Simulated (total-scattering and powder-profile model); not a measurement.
# G(r) of Sr₂FeO₄ with X-rays and with neutrons

Sr₂FeO₄ in the tetragonal space group I4/mmm, with a = 3.840 Å and c = 12.382 Å (computed by DFT). Both functions were computed from this structure, cut at Q = 25 Å⁻¹.

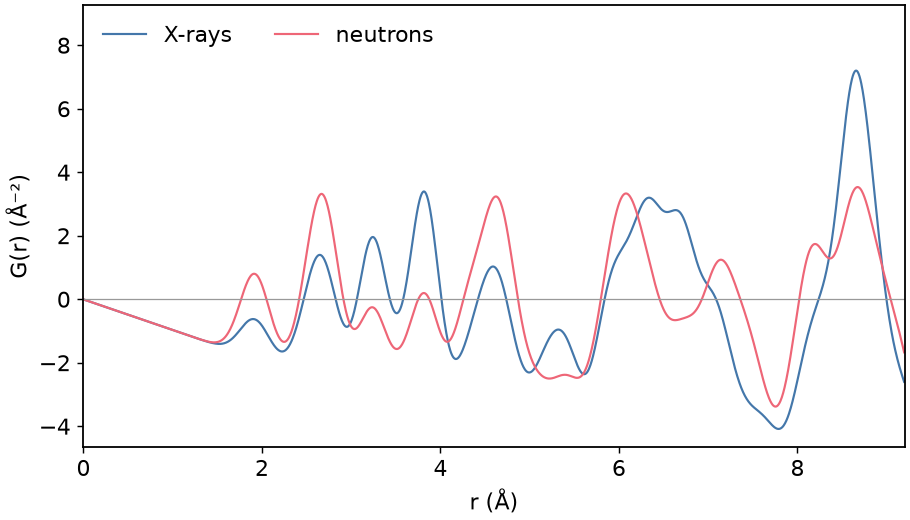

Every pair of atoms contributes at the same distance to both curves, but not with the same weight, since it counts by the product of what both atoms scatter. Sr–Sr pairs, nearest at 3.52 Å, have a weight of 3.94 with X-rays and 1.11 with neutrons (1 would be a pair of average scatterers). X-rays weigh atoms by their electrons (Sr 38, Fe 26 and O 8), neutrons by nuclear scattering lengths (Sr 7.0 fm, Fe 9.4 fm and O 5.8 fm). The run says nothing on whether this crystal structure is the stable one.
